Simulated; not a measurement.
**H2O (triplet): correlated methods under varied settings at distance H1–H2 along a hydrogen transfer = 0.976 Å**

Aim: run H2O (triplet) at one geometry under a spread of methods and options, and see what each costs and gives.

The runs use an electronic-structure code, Gaussian basis; the settings change from run to run.

7 further runs of the same task are left out: 1 for a mislabelled method, 6 that didn't finish.

## Step 1: The geometry

The geometry derives from fragments relaxed apart (PBE0/def2-TZVP) and kept rigid, so it is no stationary point. A hydrogen atom is moved between rigid fragments.

3 atoms, charge 0, spin multiplicity 3.

Atoms are counted from 1 here; the program's logs count them from 0.

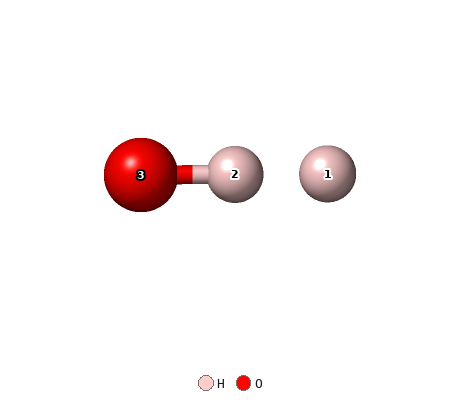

The geometry (hydrogen pink, oxygen red); atoms are numbered from 1 in the order of the file.

Coordinates:

```xyz
3

H     0.0000    0.0000   -0.9807
H     0.0000    0.0000   -0.0047
O     0.0000    0.0000    0.9853
```

## Step 2: NEVPT4(SD)(4,4)/6-31G

in.yaml reads:

```yaml
crystal:
  periodic: [false, false, false]
  atoms:
    - {symbol: H, position_ang: [0.000000, 0.000000, -0.980667]}
    - {symbol: H, position_ang: [0.000000, 0.000000, -0.004667]}
    - {symbol: O, position_ang: [0.000000, 0.000000, 0.985333]}
basis:
  gaussian: {orbitals: 6-31G, fitting: {mean_field: def2-universal-jkfit}}
magnetization: {spin_polarized: false, initial_magnetization: 2}
hamiltonian: {pseudopotentials: {relativity: none}}
correlation: {method: fic_nevpt4_sd, electrons: valence, active_space: {window: {electrons: 4, orbitals: 4}}}
accuracy: high
```

On the command line:

```sh
$ dft run in.yaml --threads 1 --pin off --events-out ev --progress --plain --max-ram 2393MiB
```

Standard output:

```text
Functional definition: HF
  name "HF"
  cite "Fock, Z. Phys. 61, 126 (1930) doi:10.1007/BF01340294"
  parent pbe
  exchange = exact_x
  correlation = 0
113 factors; integrals over basis functions are off by at most 7.1e-2 eV
mean field evaluation 1: about -2062.7396 eV, gradient 1.1e1 eV
mean field evaluation 2: about -2063.2058 eV, gradient 3.4e0 eV
mean field evaluation 4: about -2063.2839 eV, gradient 7.1e-1 eV
mean field evaluation 8: about -2063.2931 eV, gradient 2.8e-8 eV
mean field evaluation 16: about -2063.2931 eV, gradient 1.6e-5 eV
mean field -2063.29314214 eV, -75.8246244234 hartree, gradient 2.8e-8 eV, S^2 2.000000; 5 other end points of the search recorded, 0 dependent functions left out
reference -2063.29314214 eV, -75.8246244234 hartree; 6, 4 occupied and 7, 9 virtual orbitals, 113 factors
state -2064.08558969 eV, -75.8537463338 hartree
state -2064.08558969 eV, -75.8537463338 hartree; corrected -2066.24146113 eV, -75.9329731477 hartree
Total energy: -2066.24146113 eV, -75.9329731477 hartree
```

Wall time 0.57 s (1 thread of Arm Neoverse N1, shared host).

From the report: 18 determinants; active occupations 1.97, 1.00, 1.00, 0.03.

## Step 3: FCI/6-31G

in.yaml reads:

```yaml
crystal:
  periodic: [false, false, false]
  atoms:
    - {symbol: H, position_ang: [0.000000, 0.000000, -0.980667]}
    - {symbol: H, position_ang: [0.000000, 0.000000, -0.004667]}
    - {symbol: O, position_ang: [0.000000, 0.000000, 0.985333]}
basis:
  gaussian: {orbitals: 6-31G}
magnetization: {spin_polarized: false, initial_magnetization: 2}
correlation: {method: fci, electrons: outside_noble_gas}
accuracy: high
output: {forces: true}
```

Same command.

Standard output:

```text
Functional definition: HF
  name "HF"
  cite "Fock, Z. Phys. 61, 126 (1930) doi:10.1007/BF01340294"
  parent pbe
  exchange = exact_x
  correlation = 0
223 factors; integrals over basis functions are off by at most 3.6e-9 eV
mean field evaluation 1: about -2062.7368 eV, gradient 1.1e1 eV
mean field evaluation 2: about -2062.7392 eV, gradient 1.1e1 eV
mean field evaluation 4: about -2063.2646 eV, gradient 2.3e0 eV
mean field evaluation 8: about -2063.2935 eV, gradient 2.4e-3 eV
mean field evaluation 16: about -2057.1137 eV, gradient 3.5e1 eV
mean field evaluation 32: about -2063.2935 eV, gradient 9.6e-9 eV
mean field -2063.29353685 eV, -75.8246389288 hartree, gradient 1.9e-8 eV, S^2 2.000000; 5 other end points of the search recorded, 0 dependent functions left out
mean field evaluation 64: about -2063.5347 eV, gradient 2.0e-4 eV
determinant -2063.29353685 eV, -75.8246389288 hartree, with singles and doubles -2066.26149715 eV, -75.9337094577 hartree
determinant -2060.73630052 eV, -75.7306622268 hartree, with singles and doubles -2062.97716802 eV, -75.8130125886 hartree
1 core orbitals not correlated: weight in the atoms' cores, before any rotation towards them, 1.000 or more for the frozen orbitals, at most 0.000 for the correlated occupied ones
reference -2063.29353685 eV, -75.8246389288 hartree; 5, 3 occupied and 7, 9 virtual orbitals, 223 factors
state -2066.29389947 eV, -75.9349002211 hartree
the calculation of the forces begins
Total energy: -2066.29389947 eV, -75.9349002211 hartree
Atom 0 at     0.000000     0.000000    -0.980667 Å, force    -0.000000    -0.000000    -2.048299 eV/Å
Atom 1 at     0.000000     0.000000    -0.004667 Å, force     0.000000     0.000000    -1.782798 eV/Å
Atom 2 at     0.000000     0.000000     0.985333 Å, force    -0.000000    -0.000000     3.831096 eV/Å
Dipole moment:    -0.000000    -0.000000    -0.335848 e Å
```

Run time: 1.6 s. Hardware: 1 thread of Arm Neoverse N1, shared host.

From the report: 61,184 determinants, symmetry B2.

## Step 4: BCCD/6-31G

Changes to in.yaml since step 3:

```diff
@@ -9,4 +9,4 @@
 magnetization: {spin_polarized: false, initial_magnetization: 2}
-correlation: {method: fci, electrons: outside_noble_gas}
-accuracy: high
+hamiltonian: {xc: {name: r2SCAN}}
+correlation: {method: bccd, electrons: outside_noble_gas}
 output: {forces: true}
```

Same command.

Standard output:

```text
Functional definition: r2SCAN
  name "r2SCAN"
  cite "Furness, Kaplan, Ning, Perdew & Sun, J. Phys. Chem. Lett. 11, 8208 (2020) doi:10.1021/acs.jpclett.0c02405"
  cite "Furness, Kaplan, Ning, Perdew & Sun, J. Phys. Chem. Lett. 11, 9248 (2020) doi:10.1021/acs.jpclett.0c03077"
  parent r2scan
  parameter k0 = 0.174
  parameter k1 = 0.065
  parameter a1 = 4.9479
  exchange = r2scan_x(k0 = k0, k1 = k1, a1 = a1)
  correlation = r2scan_c
139 factors; integrals over basis functions are off by at most 5.9e-4 eV
mean field evaluation 1: about -2071.4421 eV, gradient 2.0e1 eV
mean field evaluation 2: about -2071.4391 eV, gradient 2.0e1 eV
mean field evaluation 4: about -2072.0096 eV, gradient 1.0e1 eV
mean field evaluation 8: about -2072.3099 eV, gradient 3.2e0 eV
mean field evaluation 16: about -2072.3526 eV, gradient 6.7e-4 eV
mean field -2072.35260149 eV, -76.1575534137 hartree, gradient 5.8e-7 eV, S^2 2.000000; 0 other end points of the search recorded, 0 dependent functions left out
mean field evaluation 32: about -2063.5346 eV, gradient 2.9e-3 eV
1 core orbitals not correlated: weight in the atoms' cores, before any rotation towards them, 1.000 or more for the frozen orbitals, at most 0.000 for the correlated occupied ones
reference -2063.16990007 eV, -75.8200953607 hartree; 5, 3 occupied and 7, 9 virtual orbitals, 139 factors
second order -2.61588865 eV of doubles, -0.21249526 eV of singles
cycle   1  -2.98999430 eV  change   -1.6e-1 eV  update   3.3e-2
cycle   2  -3.05974641 eV  change   -7.0e-2 eV  update   1.2e-2
cycle   3  -3.07709938 eV  change   -1.7e-2 eV  update   4.2e-3
cycle   4  -3.07824455 eV  change   -1.1e-3 eV  update   1.2e-3
cycle   5  -3.07888910 eV  change   -6.4e-4 eV  update   4.1e-4
cycle   6  -3.07908850 eV  change   -2.0e-4 eV  update   1.3e-4
cycle   7  -3.07912642 eV  change   -3.8e-5 eV  update   3.5e-5
cycle   8  -3.07913116 eV  change   -4.7e-6 eV  update   1.2e-5
cycle   9  -3.07912944 eV  change    1.7e-6 eV  update   4.1e-6
cycle  10  -3.07912881 eV  change    6.3e-7 eV  update   1.1e-6
the calculation of the forces begins
Total energy: -2066.24902888 eV, -75.9332512575 hartree
Atom 0 at     0.000000     0.000000    -0.980667 Å, force    -0.000000    -0.000000    -2.053388 eV/Å
Atom 1 at     0.000000     0.000000    -0.004667 Å, force    -0.000000     0.000000    -1.721687 eV/Å
Atom 2 at     0.000000     0.000000     0.985333 Å, force     0.000000     0.000000     3.775075 eV/Å
Dipole moment:    -0.000000     0.000000    -0.338959 e Å
```

Wall time 2.1 s (1 thread of Arm Neoverse N1, shared host).

From the report: correlation -3.0791 eV; largest double amplitude 0.05.

## Step 5: CCSDT(Q) on UHF/def2-SVP

in.yaml reads:

```yaml
crystal:
  periodic: [false, false, false]
  atoms:
    - {symbol: H, position_ang: [0.000000, 0.000000, -0.980667]}
    - {symbol: H, position_ang: [0.000000, 0.000000, -0.004667]}
    - {symbol: O, position_ang: [0.000000, 0.000000, 0.985333]}
basis:
  gaussian: {orbitals: def2-SVP, fitting: {mean_field: def2-universal-jkfit}}
magnetization: {spin_polarized: true, initial_magnetization: 2}
correlation: {method: ccsdt_q, electrons: outside_noble_gas}
output: {forces: true}
```

The command is unchanged.

Standard output:

```text
Functional definition: HF
  name "HF"
  cite "Fock, Z. Phys. 61, 126 (1930) doi:10.1007/BF01340294"
  parent pbe
  exchange = exact_x
  correlation = 0
113 factors; integrals over basis functions are off by at most 3.6e-1 eV
mean field evaluation 1: about -2061.6625 eV, gradient 1.0e1 eV
mean field evaluation 2: about -2062.2973 eV, gradient 3.5e0 eV
mean field evaluation 4: about -2062.4433 eV, gradient 6.2e-1 eV
mean field evaluation 8: about -2062.4539 eV, gradient 8.6e-7 eV
mean field evaluation 16: about -2062.4525 eV, gradient 4.3e-1 eV
mean field evaluation 32: about -2059.6251 eV, gradient 7.6e-1 eV
mean field -2062.45391822 eV, -75.7937835131 hartree, gradient 8.6e-7 eV, S^2 2.020839; 3 other end points of the search recorded, 0 dependent functions left out
determinant -2062.45391822 eV, -75.7937835131 hartree, with singles and doubles -2067.12839702 eV, -75.9655674405 hartree
determinant -2059.63585807 eV, -75.6902217128 hartree, with singles and doubles -2063.89745938 eV, -75.8468326722 hartree
1 core orbitals not correlated: weight in the atoms' cores, before any rotation towards them, 1.000 or more for the frozen orbitals, at most 0.000 for the correlated occupied ones
reference -2062.45391822 eV, -75.7937835131 hartree; 5, 3 occupied and 18, 20 virtual orbitals, 113 factors
second order -4.20063284 eV of doubles, -0.00000000 eV of singles
cycle   1  -4.52731823 eV  change   -3.3e-1 eV  update   4.1e-2
cycle   2  -4.70195552 eV  change   -1.7e-1 eV  update   1.7e-2
cycle   3  -4.74640396 eV  change   -4.4e-2 eV  update   9.3e-3
cycle   4  -4.74065067 eV  change    5.8e-3 eV  update   3.6e-3
cycle   5  -4.74117893 eV  change   -5.3e-4 eV  update   1.4e-3
cycle   6  -4.74219271 eV  change   -1.0e-3 eV  update   6.2e-4
cycle   7  -4.74229334 eV  change   -1.0e-4 eV  update   2.3e-4
cycle   8  -4.74228943 eV  change    3.9e-6 eV  update   8.7e-5
cycle   9  -4.74228230 eV  change    7.1e-6 eV  update   3.1e-5
cycle  10  -4.74226530 eV  change    1.7e-5 eV  update   1.2e-5
cycle  11  -4.74226964 eV  change   -4.3e-6 eV  update   4.9e-6
cycle  12  -4.74227067 eV  change   -1.0e-6 eV  update   1.8e-6
cycle  13  -4.74227092 eV  change   -2.6e-7 eV  update   8.0e-7
perturbative correction -0.00698981 eV, -0.0002568709 hartree
the calculation of the forces begins
Total energy: -2067.20317896 eV, -75.9683156260 hartree
Atom 0 at     0.000000     0.000000    -0.980667 Å, force     0.000000    -0.000000    -2.077307 eV/Å
Atom 1 at     0.000000     0.000000    -0.004667 Å, force    -0.000000     0.000000    -0.726736 eV/Å
Atom 2 at     0.000000     0.000000     0.985333 Å, force     0.000000    -0.000000     2.804043 eV/Å
Dipole moment:     0.000000    -0.000000    -0.283482 e Å
```

Run time: 23 s. Hardware: 1 thread of Arm Neoverse N1, shared host.

From the report: ⟨S²⟩ of the determinant 2.021 (pure triplet: 2.00); correlation -4.7493 eV; T1 0.012; largest double amplitude 0.05.

## Step 6: All runs side by side

Where basis and cores are those of an earlier FCI/6-31G run (-2066.2939 eV), and the state is the same kind, the miss against it is given.

| level | correlated | functions | energy (eV) | from FCI (meV) | time |
| --- | --- | --- | --- | --- | --- |
| NEVPT4(SD)(4,4)/6-31G | valence | 13 | -2066.2415 |  | 0.57 s |
| FCI/6-31G | outside noble gas | 13 | -2066.2939 | 0.0 | 1.6 s |
| BCCD/6-31G (on r2SCAN orbitals) | outside noble gas | 13 | -2066.2490 | 44.9 | 2.1 s |
| CCSDT(Q) on UHF/def2-SVP | outside noble gas | 24 | -2067.2032 |  | 23 s |

## Step 7: Results

| quantity | value |
| --- | --- |
| runs | 4 |
| quickest | NEVPT4(SD)(4,4)/6-31G, 0.57 s |
| slowest | CCSDT(Q) on UHF/def2-SVP, 23 s |

Total energies in different bases, with other cores or another treatment of relativity can't be set against each other. CCSDT(Q) on UHF/def2-SVP took 40 times as long as NEVPT4(SD)(4,4)/6-31G; the jobs differ in more than the method. Among the correlated runs with a miss given, it spans -0 to +45 meV. Cores frozen from Kohn-Sham orbitals shift the total energy.
